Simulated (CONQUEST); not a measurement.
## Run report: WSi2, single-point calculation

- system: WSi2 (P1, 48 atoms in the cell)
- method: Kohn-Sham DFT of a periodic cell, PBE, PseudoDojo NC PBE, no spin polarisation (CONQUEST 1.3)

The structure derives from an entry of the Crystallography Open Database. It belongs to a series of runs on one base structure; here: atoms moved at random by about 0.02 A.

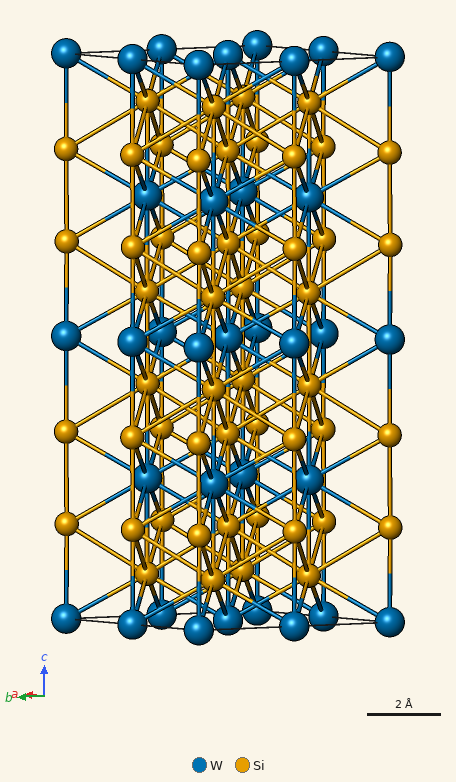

The input geometry (ball-and-stick view of the cell of the calculation, seen at an oblique angle). An atom can appear more than once, as a periodic image.

**Input file**
```
IO.Title Si2W
IO.Coordinates coords.dat
IO.FractionalAtomicCoords T
IO.Iprint 2
IO.Iprint_init 1
General.NumberOfSpecies 2
General.PseudopotentialType hamann
AtomMove.TypeOfRun static
AtomMove.FullStress T
Grid.GridCutoff 100
DM.SolutionMethod diagon
Diag.MPMesh T
Diag.GammaCentred T
Diag.MPMeshX 3
Diag.MPMeshY 3
Diag.MPMeshZ 2
Diag.kT 0.00183747
minE.SCTolerance 1e-6
SC.MaxIters 100
IO.AtomChargeOutput T
SC.KerkerPreCondition T
SC.KerkerFactor 0.3
SC.LinearMixingFactor 0.3
%block ChemicalSpeciesLabel
1 183.850 W
2 28.090 Si
%endblock
```

Hardware: 1 thread of Intel Xeon (Sapphire Rapids), 32 GiB of memory available, shared host.

Launched with:
```bash
OMP_NUM_THREADS=1 Conquest
```

**The program's output**
```
Simulation cell dimensions:    12.1464 a0 x    12.1464 a0 x    29.5927 a0

      Atomic coordinates (a0)
         Atom         X         Y         Z  Species
            1    3.0249    3.0745    7.4063        1
            2    3.0249    3.0745   22.2027        1
            3    3.0249    9.1477    7.4063        1
            4    3.0249    9.1477   22.2027        1
            5    6.0615    0.0379    0.0081        1
            6    6.0615    0.0379   14.8045        1
            7    6.0615    6.1111    0.0081        1
            8    6.0615    6.1111   14.8045        1
            9    9.0981    3.0745    7.4063        1
           10    9.0981    3.0745   22.2027        1
           11    9.0981    9.1477    7.4063        1
           12    9.0981    9.1477   22.2027        1
           13   12.1347    0.0379    0.0081        1
           14   12.1347    0.0379   14.8045        1
           15   12.1347    6.1111    0.0081        1
           16   12.1347    6.1111   14.8045        1
           17    0.0325    0.0171    9.7939        2
           18    0.0325    0.0171   24.5903        2
           19    0.0325    6.0903    9.7939        2
           20    0.0325    6.0903   24.5903        2
           21    3.0691    3.0537    2.3957        2
           22    3.0691    3.0537   17.1921        2
           23    3.0691    9.1269    2.3957        2
           24    3.0691    9.1269   17.1921        2
           25    6.1057    0.0171    9.7939        2
           26    6.1057    0.0171   24.5903        2
           27    6.1057    6.0903    9.7939        2
           28    6.1057    6.0903   24.5903        2
           29    9.1423    3.0537    2.3957        2
           30    9.1423    3.0537   17.1921        2
           31    9.1423    9.1269    2.3957        2
           32    9.1423    9.1269   17.1921        2
           33    0.0103    6.0650    4.9591        2
           34    0.0103    6.0650   19.7554        2
           35    0.0103   12.1382    4.9591        2
           36    0.0103   12.1382   19.7554        2
           37    3.0469    3.0284   12.3572        2
           38    3.0469    3.0284   27.1536        2
           39    3.0469    9.1016   12.3572        2
           40    3.0469    9.1016   27.1536        2
           41    6.0835    6.0650    4.9591        2
           42    6.0835    6.0650   19.7554        2
           43    6.0835   12.1382    4.9591        2
           44    6.0835   12.1382   19.7554        2
           45    9.1201    3.0284   12.3572        2
           46    9.1201    3.0284   27.1536        2
           47    9.1201    9.1016   12.3572        2
           48    9.1201    9.1016   27.1536        2

         Monkhorst-Pack mesh:   3 x   3 x   2 gamma-centred
        This calculation includes non-local pseudopotentials,
         with a maximum core radius of      7.96707561

    Job title: Si2W
    Job to be run: static calculation

    Ground state search:
      Support functions represented with PAO basis
      1:1 PAO to SF mapping
      Non-spin-polarised electrons
      Solving for the K matrix using diagonalisation
      Using Fermi-Dirac smearing

    Integration grid size:     60 x   60 x  144

    Integration grid spacing:  0.202 a0 x 0.202 a0 x 0.206 a0

    Number of species:  2
    --------------------------------------------------------
    |   #  mass (au)  Charge (e)  SF Rad (a0)  NSF  Label  |
    --------------------------------------------------------
    |   1    183.850      14.000        8.220   10  W      |
    |   2     28.090       4.000        7.398    4  Si     |
    --------------------------------------------------------
          SCF tolerance:                 0.00000100
          SCF iterations:               100

    The functional used will be GGA PBE96

           radial cut-off to be used is taken to be max PAO cut-off radius for this species:    7.967076

           greatest ang. mom. for making density from PAOs:  2

           radial cut-off to be used is taken to be max PAO cut-off radius for this species:    7.120431

           greatest ang. mom. for making density from PAOs:  1
    Minimum blocs/proc is     8100. Maximum blocs/proc is     8100
    set_atom_dens: In set_atomic_density, electrons :     352.000000000000
 matrix_size & matrix_size_padH =          288         288

    Screened ion int: energy:    -929.398660816964 Ha

    new_SC_potl: Starting.  Tolerance:  0.10000E-05

    PulayMixSC: Starting Pulay mixing, A_up =  0.300 A_dn =  0.300
    PulayMixSC: Spin non-polarised calculation.
    PulayMixSC: with Kerker preconditioning, q0 =  0.300
          Harris-Foulkes Energy            :     -1346.906286908651282 Ha
          GroundState Energy (E-(1/2)TS)   :     -1346.906929090282347 Ha
          Free Energy (E-TS)               :     -1346.907571271913639 Ha
          DFT Total Energy                 :     -1346.621936837901103 Ha
          Total number of electrons        :       352.000000000008185
    PulayMixSC: Pulay iteration     1 residual:              0.68452E-03
          Harris-Foulkes Energy            :     -1346.869438921759865 Ha
          GroundState Energy (E-(1/2)TS)   :     -1346.870047452089693 Ha
          Free Energy (E-TS)               :     -1346.870655982419748 Ha
          DFT Total Energy                 :     -1346.710702317126334 Ha
          Total number of electrons        :       352.000037541452571
    PulayMixSC: Pulay iteration     2 residual:              0.51341E-03
          Harris-Foulkes Energy            :     -1346.822268930952760 Ha
          GroundState Energy (E-(1/2)TS)   :     -1346.823092820575084 Ha
          Free Energy (E-TS)               :     -1346.823916710197409 Ha
          DFT Total Energy                 :     -1346.821039486443851 Ha
          Total number of electrons        :       352.000128837273849
    PulayMixSC: Pulay iteration     3 residual:              0.12696E-03
          Harris-Foulkes Energy            :     -1346.821386579103773 Ha
          GroundState Energy (E-(1/2)TS)   :     -1346.822232076705632 Ha
          Free Energy (E-TS)               :     -1346.823077574307717 Ha
          DFT Total Energy                 :     -1346.821228247077670 Ha
          Total number of electrons        :       352.000071146461323
    PulayMixSC: Pulay iteration     4 residual:              0.23753E-04
          Harris-Foulkes Energy            :     -1346.821367973841006 Ha
          GroundState Energy (E-(1/2)TS)   :     -1346.822207087916695 Ha
          Free Energy (E-TS)               :     -1346.823046201992383 Ha
          DFT Total Energy                 :     -1346.821308458452677 Ha
          Total number of electrons        :       352.000077978371280
    PulayMixSC: Pulay iteration     5 residual:              0.18236E-04
          Harris-Foulkes Energy            :     -1346.821342500772289 Ha
          GroundState Energy (E-(1/2)TS)   :     -1346.822176533130460 Ha
          Free Energy (E-TS)               :     -1346.823010565488858 Ha
          DFT Total Energy                 :     -1346.821334953905762 Ha
          Total number of electrons        :       352.000102225642081
    PulayMixSC: Pulay iteration     6 residual:              0.50093E-05
          Harris-Foulkes Energy            :     -1346.821339136915867 Ha
          GroundState Energy (E-(1/2)TS)   :     -1346.822172321343487 Ha
          Free Energy (E-TS)               :     -1346.823005505771107 Ha
          DFT Total Energy                 :     -1346.821336572088967 Ha
          Total number of electrons        :       352.000092774020686
    PulayMixSC: Pulay iteration     7 residual:              0.18105E-05
          Harris-Foulkes Energy            :     -1346.821336581489049 Ha
          GroundState Energy (E-(1/2)TS)   :     -1346.822170851451801 Ha
          Free Energy (E-TS)               :     -1346.823005121414553 Ha
          DFT Total Energy                 :     -1346.821335821003458 Ha
          Total number of electrons        :       352.000091814574887
    PulayMixSC: Pulay iteration     8 residual:              0.10976E-05
          Harris-Foulkes Energy            :     -1346.821335846078000 Ha
          GroundState Energy (E-(1/2)TS)   :     -1346.822170354132140 Ha
          Free Energy (E-TS)               :     -1346.823004862186053 Ha
          DFT Total Energy                 :     -1346.821335705670208 Ha
          Total number of electrons        :       352.000095889207330
    PulayMixSC: Pulay iteration     9 residual:              0.39926E-06
    PulayMixSC: Reached SCF tolerance of  0.39926E-06 after      9 iterations
      | Number of electrons      =       352.000096
      |* band energy as 2Tr[K.H] =      -333.827007521915675 Ha
      |  screened ion-ion energy =      -929.398660816963911 Ha
      |  Ha correction           =        -4.598042482981498 Ha
      |  XC correction           =       -78.997607371836864 Ha
      | GS Energy as E-(1/2)TS   =     -1346.822170354132140 Ha
      | Free Energy as E-TS      =     -1346.823004862186053 Ha
      |* Harris-Foulkes energy   =     -1346.821335846078000 Ha
      |* DFT total energy        =     -1346.821335705670208 Ha
      |  estimated accuracy      =        -0.000000140407792 Ha

    force: Forces on atoms (Ha/a0)
    force:  Atom   X              Y              Z
    force:     1   0.0044740147  -0.0042615446  -0.0055362529
    force:     2   0.0044740147  -0.0042615446  -0.0055362529
    force:     3   0.0044740147  -0.0042615446  -0.0055362529
    force:     4   0.0044740147  -0.0042615446  -0.0055362529
    force:     5   0.0044740147  -0.0042615446  -0.0055362529
    force:     6   0.0044740147  -0.0042615446  -0.0055362529
    force:     7   0.0044740147  -0.0042615446  -0.0055362529
    force:     8   0.0044740147  -0.0042615446  -0.0055362529
    force:     9   0.0044740147  -0.0042615446  -0.0055362529
    force:    10   0.0044740147  -0.0042615446  -0.0055362529
    force:    11   0.0044740147  -0.0042615446  -0.0055362529
    force:    12   0.0044740147  -0.0042615446  -0.0055362529
    force:    13   0.0044740147  -0.0042615446  -0.0055362529
    force:    14   0.0044740147  -0.0042615446  -0.0055362529
    force:    15   0.0044740147  -0.0042615446  -0.0055362529
    force:    16   0.0044740147  -0.0042615446  -0.0055362529
    force:    17  -0.0041942141   0.0002092755   0.0116327927
    force:    18  -0.0041942141   0.0002092755   0.0116327927
    force:    19  -0.0041942141   0.0002092755   0.0116327927
    force:    20  -0.0041942141   0.0002092755   0.0116327927
    force:    21  -0.0041942141   0.0002092755   0.0116327927
    force:    22  -0.0041942141   0.0002092755   0.0116327927
    force:    23  -0.0041942141   0.0002092755   0.0116327927
    force:    24  -0.0041942141   0.0002092755   0.0116327927
    force:    25  -0.0041942141   0.0002092755   0.0116327927
    force:    26  -0.0041942141   0.0002092755   0.0116327927
    force:    27  -0.0041942141   0.0002092755   0.0116327927
    force:    28  -0.0041942141   0.0002092755   0.0116327927
    force:    29  -0.0041942141   0.0002092755   0.0116327927
    force:    30  -0.0041942141   0.0002092755   0.0116327927
    force:    31  -0.0041942141   0.0002092755   0.0116327927
    force:    32  -0.0041942141   0.0002092755   0.0116327927
    force:    33  -0.0003271606   0.0041003348  -0.0061700822
    force:    34  -0.0003271606   0.0041003348  -0.0061700822
    force:    35  -0.0003271606   0.0041003348  -0.0061700822
    force:    36  -0.0003271606   0.0041003348  -0.0061700822
    force:    37  -0.0003271606   0.0041003348  -0.0061700822
    force:    38  -0.0003271606   0.0041003348  -0.0061700822
    force:    39  -0.0003271606   0.0041003348  -0.0061700822
    force:    40  -0.0003271606   0.0041003348  -0.0061700822
    force:    41  -0.0003271606   0.0041003348  -0.0061700822
    force:    42  -0.0003271606   0.0041003348  -0.0061700822
    force:    43  -0.0003271606   0.0041003348  -0.0061700822
    force:    44  -0.0003271606   0.0041003348  -0.0061700822
    force:    45  -0.0003271606   0.0041003348  -0.0061700822
    force:    46  -0.0003271606   0.0041003348  -0.0061700822
    force:    47  -0.0003271606   0.0041003348  -0.0061700822
    force:    48  -0.0003271606   0.0041003348  -0.0061700822

    force: Maximum force :        0.01163279(Ha/a0) on atom        20 in z direction
    force: Force Residual:        0.00960511 Ha/a0
    force: Total stress:        -27.89324550     0.09179187     0.10701397 GPa
                             0.09179187   -27.84960080     0.02497863
                             0.10701397     0.02497863   -36.97145343
    force: Average pressure:     30.90476658 GPa

    force: Finished force
    get_E_and_F: Change in energy during last step of electronic optimisation:  0.73541E-06

    BIBLIOGRAPHY: Please consider citing the following references in the conquest.bib file

    CONQUEST:         Bowler2002pt, Miyazaki2004, Nakata2020
    Basis:            Bowler2019
    DM:               Bowler:2006xr
    Pseudopotentials: Hamann2013, Bowler2019
    XC functional:    Perdew1996
```

**File coords.dat**
```
   12.1464036386     0.0000000000     0.0000000000
    0.0000000000    12.1464036386     0.0000000000
    0.0000000000     0.0000000000    29.5927331664
48
  0.2490327500   0.2531187500   0.2502742500 1 T T T
  0.2490327500   0.2531187500   0.7502742500 1 T T T
  0.2490327500   0.7531187500   0.2502742500 1 T T T
  0.2490327500   0.7531187500   0.7502742500 1 T T T
  0.4990327500   0.0031187500   0.0002742500 1 T T T
  0.4990327500   0.0031187500   0.5002742500 1 T T T
  0.4990327500   0.5031187500   0.0002742500 1 T T T
  0.4990327500   0.5031187500   0.5002742500 1 T T T
  0.7490327500   0.2531187500   0.2502742500 1 T T T
  0.7490327500   0.2531187500   0.7502742500 1 T T T
  0.7490327500   0.7531187500   0.2502742500 1 T T T
  0.7490327500   0.7531187500   0.7502742500 1 T T T
  0.9990327500   0.0031187500   0.0002742500 1 T T T
  0.9990327500   0.0031187500   0.5002742500 1 T T T
  0.9990327500   0.5031187500   0.0002742500 1 T T T
  0.9990327500   0.5031187500   0.5002742500 1 T T T
  0.0026737500   0.0014097500   0.3309557500 2 T T T
  0.0026737500   0.0014097500   0.8309557500 2 T T T
  0.0026737500   0.5014097500   0.3309557500 2 T T T
  0.0026737500   0.5014097500   0.8309557500 2 T T T
  0.2526737500   0.2514097500   0.0809557500 2 T T T
  0.2526737500   0.2514097500   0.5809557500 2 T T T
  0.2526737500   0.7514097500   0.0809557500 2 T T T
  0.2526737500   0.7514097500   0.5809557500 2 T T T
  0.5026737500   0.0014097500   0.3309557500 2 T T T
  0.5026737500   0.0014097500   0.8309557500 2 T T T
  0.5026737500   0.5014097500   0.3309557500 2 T T T
  0.5026737500   0.5014097500   0.8309557500 2 T T T
  0.7526737500   0.2514097500   0.0809557500 2 T T T
  0.7526737500   0.2514097500   0.5809557500 2 T T T
  0.7526737500   0.7514097500   0.0809557500 2 T T T
  0.7526737500   0.7514097500   0.5809557500 2 T T T
  0.0008502500   0.4993282500   0.1675767500 2 T T T
  0.0008502500   0.4993282500   0.6675767500 2 T T T
  0.0008502500   0.9993282500   0.1675767500 2 T T T
  0.0008502500   0.9993282500   0.6675767500 2 T T T
  0.2508502500   0.2493282500   0.4175767500 2 T T T
  0.2508502500   0.2493282500   0.9175767500 2 T T T
  0.2508502500   0.7493282500   0.4175767500 2 T T T
  0.2508502500   0.7493282500   0.9175767500 2 T T T
  0.5008502500   0.4993282500   0.1675767500 2 T T T
  0.5008502500   0.4993282500   0.6675767500 2 T T T
  0.5008502500   0.9993282500   0.1675767500 2 T T T
  0.5008502500   0.9993282500   0.6675767500 2 T T T
  0.7508502500   0.2493282500   0.4175767500 2 T T T
  0.7508502500   0.2493282500   0.9175767500 2 T T T
  0.7508502500   0.7493282500   0.4175767500 2 T T T
  0.7508502500   0.7493282500   0.9175767500 2 T T T
```

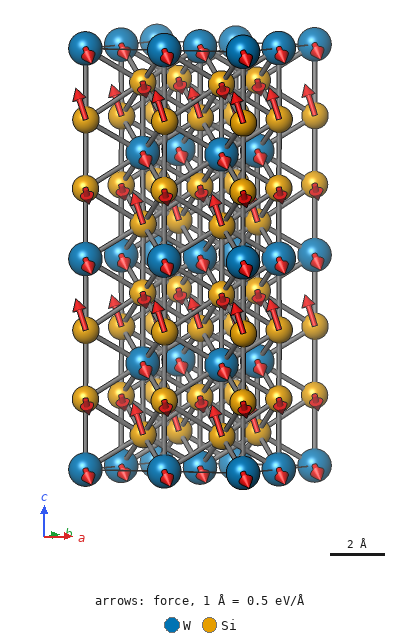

Forces on the atoms as red arrows (ball-and-stick view of the cell of the calculation, seen at an oblique angle). The largest act on Si17, Si18, Si19, Si20, Si21, Si22 and 10 more (0.64 eV/Å); all 16 W atoms (0.43 eV/Å); Si33, Si34, Si35, Si36, Si37, Si38 and 10 more (0.38 eV/Å). Atoms are counted from 1 in the order of the input and aren't labelled in the picture. The geometry is not a stationary point of this energy.

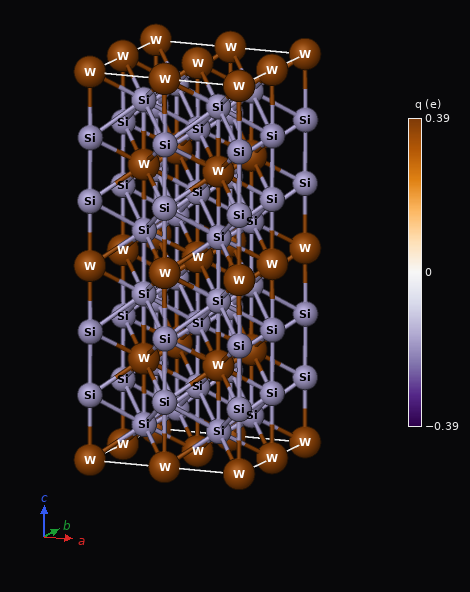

Mulliken charges, as the colour of each atom (ball-and-stick view of the cell of the calculation, seen at an oblique angle). By element: W +0.37 and Si −0.19 to −0.18 e.

**Results in brief**

- outcome: converged
- space group (tolerance 0.01 Å): P1 (1)
- electrons treated: 352
- free energy: −36648.9210 eV
- gap on the k-point mesh: none (metallic)
- pressure: 30.90 GPa
- largest force (length of the vector): 0.636 eV/Å
- wall time: 2.4 min
- peak memory: 2.7 GiB

Points of doubt noted for this run: small atomic basis. Spin–orbit coupling is left out, which matters for W. The cell is under a pressure of 31 GPa at this level, so it is not at its equilibrium volume.
